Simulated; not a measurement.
# Localised basis functions on bare MgSe nanowire along [001] (64 atoms), part 2 of 2

Wanted: errors and times of a linear-scaling basis for bare MgSe nanowire along [001] (64 atoms). A setting counts as converged where the r.m.s. difference of forces stays under 1 % of the r.m.s. force.

Kohn-Sham DFT, PBE, PAW (set soft_2, large core), plane waves.

The cell: 32 Mg and 32 Se. Beside vacuum, support functions can miss their usual error bounds without a warning. The Brillouin zone is sampled at Γ only, in a cell whose periodic width is 11 Å.

So far. Step 3 (Support functions low): Forces differ from the reference by 0.44 meV/Å r.m.s., 0.13 % of their size, well within a tolerance of 1 %; the energy by -0.65 meV/atom. It took 2.1 min and 11 cycles; the reference's time can't be set against it, since the two runs asked for unlike analyses. Step 4 (Support functions medium): Forces differ from the reference by 0.43 meV/Å r.m.s., 0.13 % of their size, well within a tolerance of 1 %; the energy by -0.65 meV/atom.

The database entry behind the starting cell differs from later determinations by our own check (0.1 to 0.3 % short, probably kX units), so it need not match the best structure at ambient conditions.

## 6. Another setting: basis.ecutrho_ratio = 12 and basis.xc_grid = 2

Changed here: basis.ecutrho_ratio = 12 and basis.xc_grid = 2.

This step: Kohn-Sham DFT, PBE, PAW (set soft_2, large core), plane waves.

The input, input.yaml:

```yaml
crystal:
  lattice:
    - [18.1765, 0.0, 0.0]
    - [0.0, 18.1765, 0.0]
    - [0.0, 0.0, 10.902]
  atoms:
    [... the 64 atom lines of step 2 ...]
kpoints:
  mp_grid: { grid: [1, 1, 1] }
hamiltonian:
  xc: pbe
  pseudopotentials: { kind: paw, core: large }
scf:
  occupations: { method: fixed }
output:
  forces: true
  populations: intrinsic
  dos:
    method: { smearing: { sigma: 0.1 } }
    de: 0.1
    projected: { site_lists: { Mg: [Mg], Se: [Se] } }
  eigenvalues: true
basis:
  xc_grid: 2
  ecutrho_ratio: 12
```

Started as:

```sh
$ dft run input.yaml --threads 4 --pin off --max-ram 8192MiB --backend cpu --events-out ev --progress --plain --runs-dir out
```

Numbers of over 12 decimals in the logs are rounded to 6 here.

Log:

```text
[...]
Crystal: 64 atoms, lattice volume = 3601.859 Å³
Basis set: ecut = 420 eV, 70553 PW (Γ), exchange–correlation on 432×432×256 points (8 copies of the dense FFT grid, shifted against one another)
Bands: 320, of which v1, the nominal top of the filled ones, is band 256 counted from 1 (255 counted from 0)
Symmetry: 1 space group operations
[...]
k-points: 1
[...]
SCF iter   1: F=—  HF=-144148.656910 eV  |F-HF|=—  |Δ(HF+E_count)|=         —  Δρ=2.38e-2  dr2=5.50e1  ethr=3.10e-3  ⟨swp⟩=5.0  Hψ=1144  notcnv=0  defer=60
[...]
SCF iter  12: F=-144131.076687 eV  HF=-144131.076687 eV  |F-HF|=8.73e-11  |Δ(HF+E_count)|=  2.91e-10  Δρ=1.27e-7  dr2=1.02e-9  ethr=2.57e-12  ⟨swp⟩=3.0  Hψ=901  notcnv=0
SCF 1 converged in 12 iterations: F = -144131.076687 eV  dr2 = 1.02e-9
[...]
SCF converged after 12 iterations
an eigenvalue changed by more than its tolerance at an iteration that met the thresholds in force, so the SCF went on 2 times: the last check was not made
the last check of whether an eigenvalue changes by more than its tolerance under the output density was not made (no_room)
Free energy (F): -144131.076687 eV
[...]
Internal energy: -144131.076687 eV  (E = F + TS)
E sigma→0 (E₀):  -144131.076687 eV
Fermi energy:    -0.869679 eV
[...]
--- Forces (eV/Å), atoms counted from 1 ---
  atom   1  Mg     0.63741085     0.69209802    -0.03754696
  atom   2  Se    -0.21551999    -0.28810250    -0.16822709
  atom   3  Mg     0.60476622     0.68198501     0.08155669
  atom   4  Se    -0.38384220    -0.23108686     0.06418620
  atom   5  Se    -0.59311098    -0.10794683     0.04009992
  atom   6  Mg     0.50359133     0.15039194    -0.09002036
  atom   7  Mg     0.67381711    -0.07457858     0.02986326
  atom   8  Se    -0.71767164    -0.01307634     0.06410242
  atom   9  Se    -0.60986459    -0.22522628     0.16760418
  atom  10  Mg     0.55736734     0.32763664    -0.09292711
  atom  11  Mg     0.62171364    -0.16745927    -0.12806677
  atom  12  Se    -0.61887672     0.00329367     0.11550013
  atom  13  Se    -0.35354249     0.34741225     0.09373583
  atom  14  Mg     0.65278839    -0.55707134    -0.00018747
[...]
atom  63  Mg    -0.71997047    -0.68493620    -0.04227876
  atom  64  Se     0.28914662     0.36491907    -0.02659482
  max |Σ_I F_I| component: 2.26e-5 eV/Å
--- Band table (eV) ---
[...]
--- intrinsic populations: 64 sites ---
  site symbol       q [e]
     0     Mg      8.6148
     1     Se      7.3646
     2     Mg      8.6073
[...]
63     Se      7.3622
  spilling = 0.000000 (of n_electrons = 512.000000)
```

Run time: 74 s. Hardware: 4 threads of Arm Neoverse V2, shared host; peak memory 7.3 GiB; 4.8 min of CPU time.

Forces differ from the reference by 0.024 meV/Å r.m.s., 0.007 % of their size, well within a tolerance of 1 %.

Runs without a result: support functions medium, radius 3.6 Å (error).

## 7. Cost against change

Each row is set against the plane-wave reference (Kohn-Sham DFT, PBE, PAW (set soft_2, large core), plane waves; r.m.s. force component 0.341 eV/Å). Energies are set beside the reference only for runs with its functional, potentials and electron count. Times are for 4 threads of Arm Neoverse V2, shared host. The reference's time includes the DOS, ELF and grids, which some other runs skip.

```tsv
run	Δ force, r.m.s. (meV/Å)	share of r.m.s. force (%)	Δ energy (meV/atom)	Δ gap (eV)	cycles	time	host memory (GiB)
reference	-	-	-	-	11	58 s	3.4
support functions low	0.439	0.129	-0.652	-3.0e-4	11	2.1 min	4.6
support functions medium	0.432	0.127	-0.652	-2.0e-4	13	2.4 min	4.8
basis.ecutrho_ratio = 12 and basis.xc_grid = 2	0.024	0.007	-0.0024	0	12	74 s	7.3
```

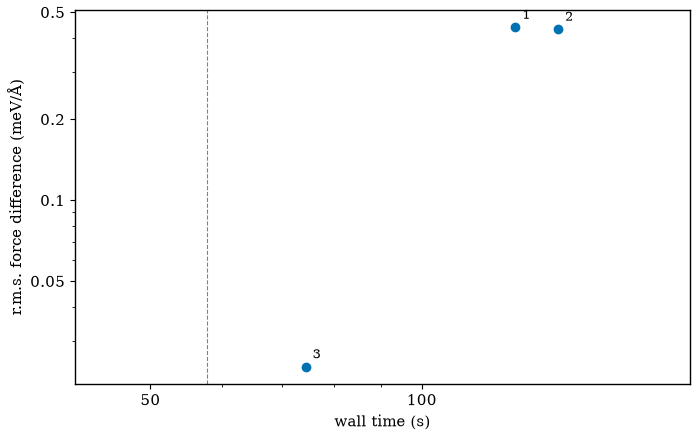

Force difference from the reference against wall time; the dashed line marks the reference's time. Points: 1 support functions low; 2 support functions medium; 3 basis.ecutrho_ratio = 12 and basis.xc_grid = 2.

## 8. The reference in detail

The comparisons rest on this run, so its electronic structure is set out here.

Neighbours are counted within 3.18 Å (Mg-Se).

Length of the force by element and coordination:

```tsv
element	coordination	atoms	mean length of the force (eV/Å)	spread	least	most
Mg	all	32	0.562	0.277	0.0802	1.03
Mg	4	8	0.93	0.0562	0.851	1.03
Mg	5	16	0.573	0.086	0.397	0.693
Mg	6	8	0.173	0.0496	0.0802	0.241
Se	all	32	0.515	0.194	0.0602	0.830
Se	4	8	0.466	0.0637	0.354	0.561
Se	5	16	0.673	0.0797	0.533	0.830
Se	6	8	0.249	0.102	0.0602	0.397
```

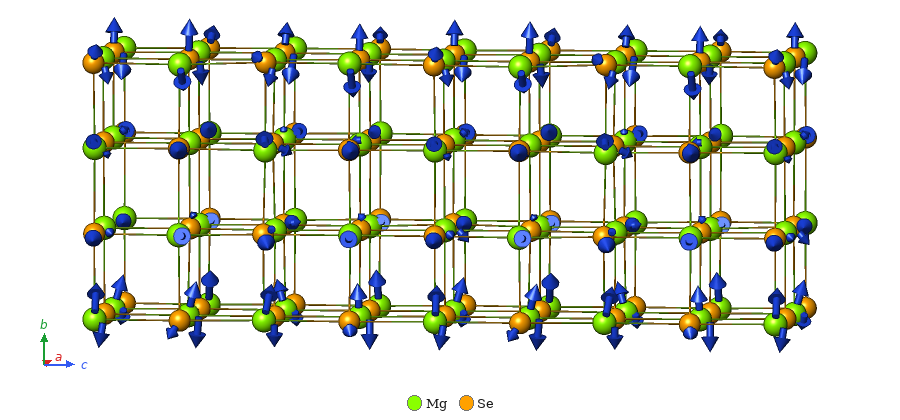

Forces as arrows; the longest in the cell is 1.03 eV/Å. 1×1×2 cells are drawn. Some periodic images of atoms are drawn too.

Löwdin charges by element and coordination (they lack the spilled electrons, 0.076 e an atom on average):

```tsv
element	coordination	atoms	mean charge (e)	spread	least	most
Mg	all	32	1.42	0.0135	1.39	1.43
Mg	4	8	1.39	0.0027	1.39	1.40
Mg	5	16	1.42	0.0018	1.42	1.43
Mg	6	8	1.42	0.0024	1.42	1.43
Se	all	32	-1.26	0.0267	-1.29	-1.22
Se	4	8	-1.22	0.0022	-1.22	-1.22
Se	5	16	-1.27	0.0024	-1.28	-1.27
Se	6	8	-1.29	0.0021	-1.29	-1.29
```

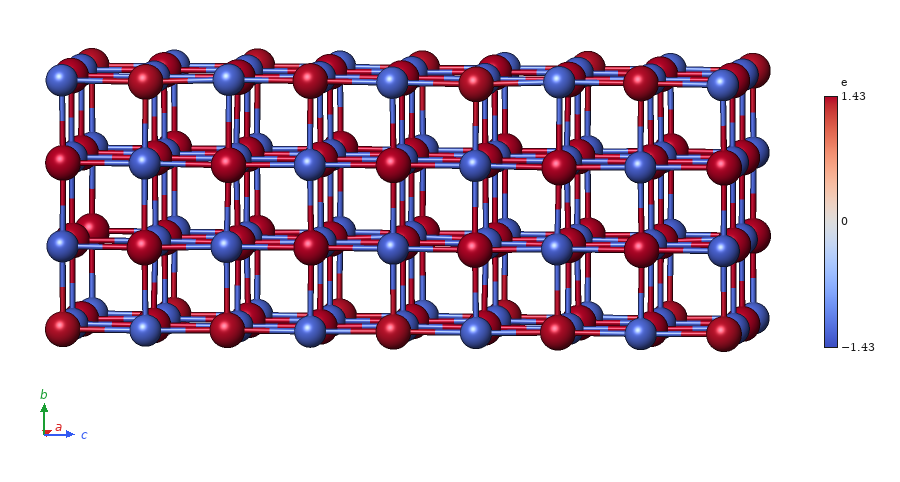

Atoms coloured by Löwdin charge. 1×1×2 cells are drawn. Some periodic images of atoms are drawn too.

Density of states as counts of states in windows of 1 eV (from the Fermi level), total and the larger projections:

```tsv
from (eV)	to (eV)	total	Se p	Mg s	Se s
-18	-13	0.0	0.0	0.0	0.0
-13	-12	3.2	0.0	1.1	2.1
-12	-11	57.0	0.4	4.5	51.9
-11	-10	3.8	0.0	0.1	3.7
-10	-5	0.0	0.0	0.0	0.0
-5	-4	7.2	5.4	1.7	0.1
-4	-3	33.4	27.5	4.6	0.9
-3	-2	34.8	29.3	4.0	0.9
-2	-1	51.1	46.9	2.1	0.4
-1	0	64.5	61.7	0.9	0.2
0	1	0.9	0.9	0.0	0.0
1	2	2.3	0.1	1.6	0.4
2	3	11.3	1.9	7.0	0.7
3	4	28.5	4.2	11.9	0.8
4	5	36.9	1.9	5.4	0.3
```

The curve was stored every 0.10 eV, coarse against its broadening of 0.08 eV, so these counts are rough.

With fixed occupations the program's Fermi level is the highest filled level; weight inside the gap is the broadening of levels at its edges.

The stored curve holds about 256 of the 512 electrons; the rest, give or take the few that broadening carries across the Fermi level, lie in deeper levels below its range.

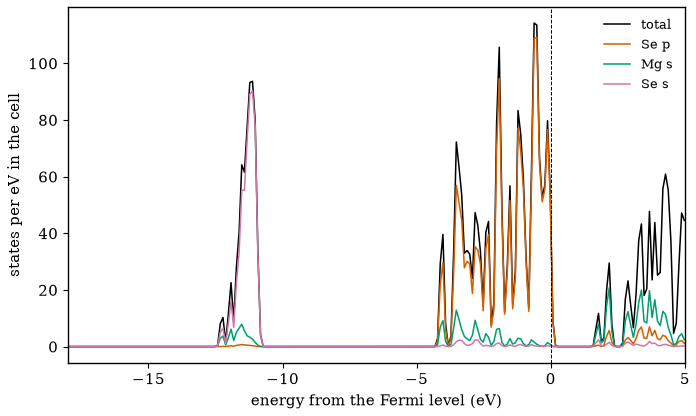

Total and projected density of states, with the broadening of the input.

The levels nearest the highest filled one (over half full), pooled over k-points and spins:

```tsv
level less the highest filled one (eV)	occupation
-0.111	2
-0.0992	2
-0.087	2
-0.0677	2
-0.0454	2
0	2
1.76	0
2.09	0
2.17	0
2.19	0
2.83	0
2.85	0
```

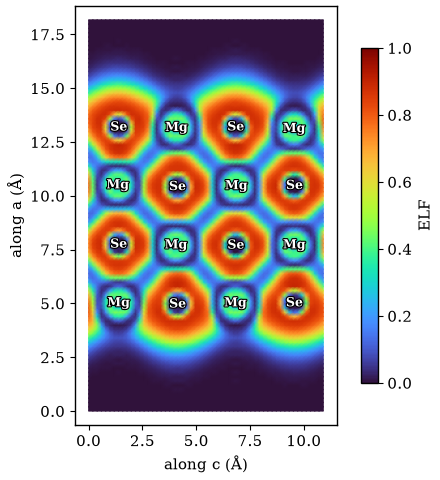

ELF in the ca plane at fractional y = 0.273, with atoms of Mg and Se within 0.2 Å of it. It is the smooth field of the valence electrons, not physical close to the nuclei. The map starts off the cell's origin, so that atoms lie inside it.

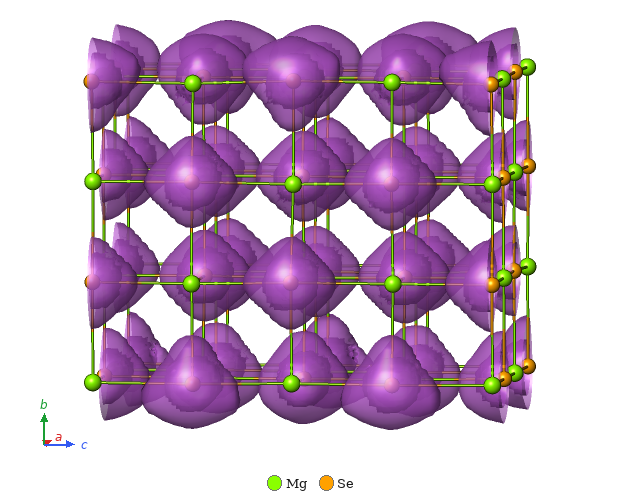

Surface of ELF = 0.82.

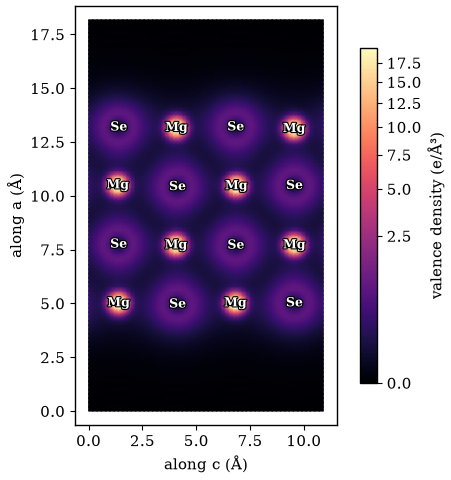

Valence density in the ca plane at fractional y = 0.273, with atoms of Mg and Se within 0.2 Å of it. It is the smooth field of the valence electrons, not physical close to the nuclei. The map starts off the cell's origin, so that atoms lie inside it. The colour scale is stretched toward low values.

Forces differ by site in this geometry: Mg atoms with 4 neighbours bear 0.93 eV/Å on average, against 0.57 eV/Å for those with 5. Mean Löwdin charges: Mg +1.42, Se -1.26 e (they miss 0.94 % of the electrons, so they add up to more than the cell's charge). The largest share in the top eV of filled states is Se p (98 % of the projected weight), and in the lowest eV of empty states Mg s (74 % of the projected weight).

## 9. Local order

Bonds and neighbours are counted at the geometry of the runs.

Normalised to the volume that the atoms fill. g(r), total and by pair (bins of 0.2 Å):

```tsv
r (Å)	total	Mg-Mg	Mg-Se	Se-Se
2.60	1.06	0.00	2.12	0.00
2.80	3.74	0.00	7.51	0.00
3.00	0.00	0.00	0.00	0.00
3.20	0.00	0.00	0.00	0.00
3.40	0.00	0.00	0.00	0.00
3.60	0.00	0.00	0.00	0.00
3.80	3.69	7.52	0.00	7.24
4.00	0.28	0.41	0.00	0.69
4.20	0.00	0.00	0.00	0.00
4.40	0.00	0.00	0.00	0.00
4.60	0.36	0.00	0.71	0.00
4.80	1.08	0.00	2.16	0.00
5.00	0.00	0.00	0.00	0.00
5.20	0.00	0.00	0.00	0.00
5.40	0.92	1.80	0.00	1.86
5.60	0.04	0.12	0.00	0.06
5.80	0.00	0.00	0.00	0.00
6.00	1.46	0.00	2.90	0.00
6.20	1.04	0.00	2.09	0.00
6.40	0.00	0.00	0.00	0.00
6.60	1.31	2.53	0.00	2.71
6.80	0.37	0.83	0.00	0.65
7.00	0.00	0.00	0.00	0.00
7.20	0.00	0.00	0.00	0.00
7.40	0.00	0.00	0.00	0.00
7.60	0.25	0.48	0.00	0.53
7.80	0.35	0.71	0.00	0.67
```

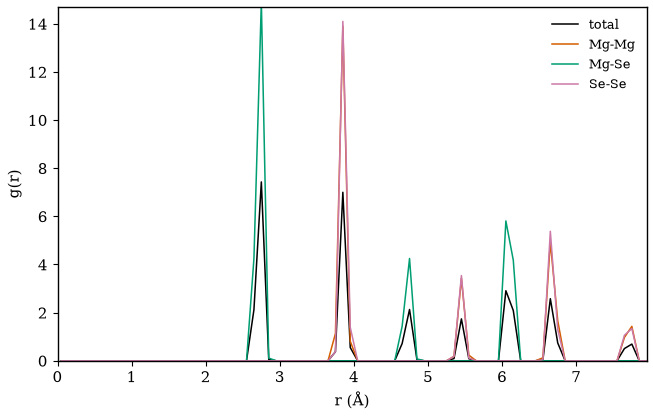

Pair distribution functions, with peaks cut at 14.

Bonds by pair of elements; cutoffs follow the first minimum of g(r), held within bounds set by covalent radii, and pairs that aren't listed don't count as bonded:

```tsv
pair A-B	cutoff (Å)	bonds	mean length (Å)	spread (Å)	shortest (Å)	B about A	A about B
Mg-Se	3.18	160	2.73	0.029	2.65	5	5
```

How many atoms have how many bonded neighbours:

```tsv
element	mean	4	5	6
Mg	5	8	16	8
Se	5	8	16	8
```

First main peaks of g(r), for some of the pairs, lie near 3.85 Å (Mg-Mg), 2.72 Å (Mg-Se) and 3.86 Å (Se-Se). Counting bonds as in the table, 50 % of Mg atoms have 5 and 50 % of Se atoms have 5 bonded neighbours.

The surroundings of Mg50, which bears the longest force, nearest first, numbered as they follow in the input and with coordinates relative to it.

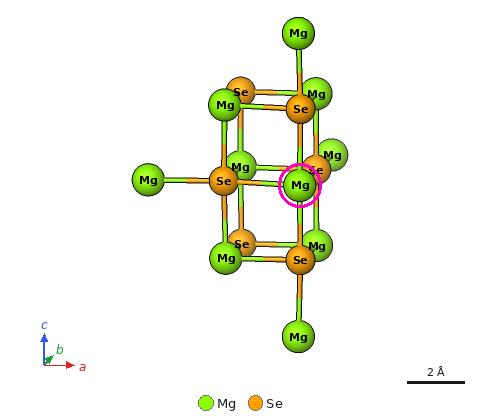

The atoms of the table, within 5.5 Å (arrows a, b, c point along x, y, z); some may hide others; the central atom is ringed.

```tsv
atom	x	y	z	distance (Å)	bonds	Löwdin charge (e)	Fx	Fy	Fz (eV/Å)
Mg50	0.00	0.00	0.00	0.00	4	1.39	-0.70	0.74	0.12
Se49	0.02	0.03	-2.68	2.69	4	-1.22	0.32	-0.41	-0.12
Se55	0.02	2.73	0.03	2.73	5	-1.27	0.63	-0.12	-0.04
Se20	-2.74	0.04	0.04	2.74	5	-1.27	0.19	-0.80	-0.10
Se51	0.03	0.01	2.75	2.75	4	-1.22	0.25	-0.38	0.01
Mg17	-2.67	0.01	-2.73	3.81	5	1.42	0.01	0.63	0.18
Mg29	-2.71	2.70	0.03	3.83	6	1.42	0.05	0.13	-0.09
Mg53	0.03	2.73	-2.69	3.84	5	1.43	-0.51	-0.05	0.03
Mg57	0.01	2.71	2.77	3.87	5	1.42	-0.47	-0.04	-0.03
Mg21	-2.70	0.01	2.78	3.88	5	1.42	0.11	0.54	-0.17
Se34	-2.70	2.73	2.73	4.71	6	-1.29	-0.05	0.05	0.23
Se26	-2.68	2.78	-2.75	4.74	6	-1.29	-0.08	-0.29	0.26
Mg52	-0.05	0.00	-5.44	5.44	4	1.39	-0.43	0.74	-0.01
Mg19	-5.45	-0.01	-0.02	5.45	5	1.42	-0.17	0.65	0.18
Mg56	0.00	5.46	0.03	5.46	5	1.43	-0.57	0.13	0.04
Mg52	-0.05	0.00	5.47	5.47	4	1.39	-0.43	0.74	-0.01
```

The column of bonds counts only the pairs Mg-Se within 3.18 Å; other neighbours, such as metal atoms beside each other in a compound, aren't counted, and periodic images can show an atom twice.

## 10. Results

```yaml
free_energy_per_atom: -2252.0481 eV/atom
r_m_s_force_component: 0.3406 eV/Å
spacing_of_highest_filled_and_lowest_empty_level: 1.757 eV
wall_time_of_the_4_dft_runs: 6.7 min
```

What this shows: Against plane waves at 420 eV, the forces differ by 0.43 meV/Å (0.13 %) with support functions medium. At 64 atoms the fastest of the runs at a preset level, support functions low, takes roughly 2.2 times the time of plane waves (whose run also made extra analyses, so the like-for-like ratio is larger), in 11 SCF cycles against 11. Differences between support functions and plane waves include what basis error the plane-wave run still has.

Filled and empty levels are parted by 1.76 eV at Γ alone; the mesh holds the band edges only if they fold onto it, so the gap at this level can be narrower or closed, and states at the surface or the caps may set it. Forces differ by site in this geometry: Mg atoms with 4 neighbours bear 0.93 eV/Å on average, against 0.57 eV/Å for those with 5. Counting bonds as in the table, 50 % of Mg atoms have 5 and 50 % of Se atoms have 5 bonded neighbours.

Caveats: The geometry was built by rule, was displaced at random and isn't relaxed at this level: its force components are 0.34 eV/Å r.m.s.

[Logs are printed without paths, hosts, clocks, repeated set-up lines and the standing remarks that a program may print on its own settings, such as how far it seeks lower states.]

[Hosts, paths, dates, database ids (printed as entryN), source tags and the programs' standing remarks are cut or masked in the printed files.]
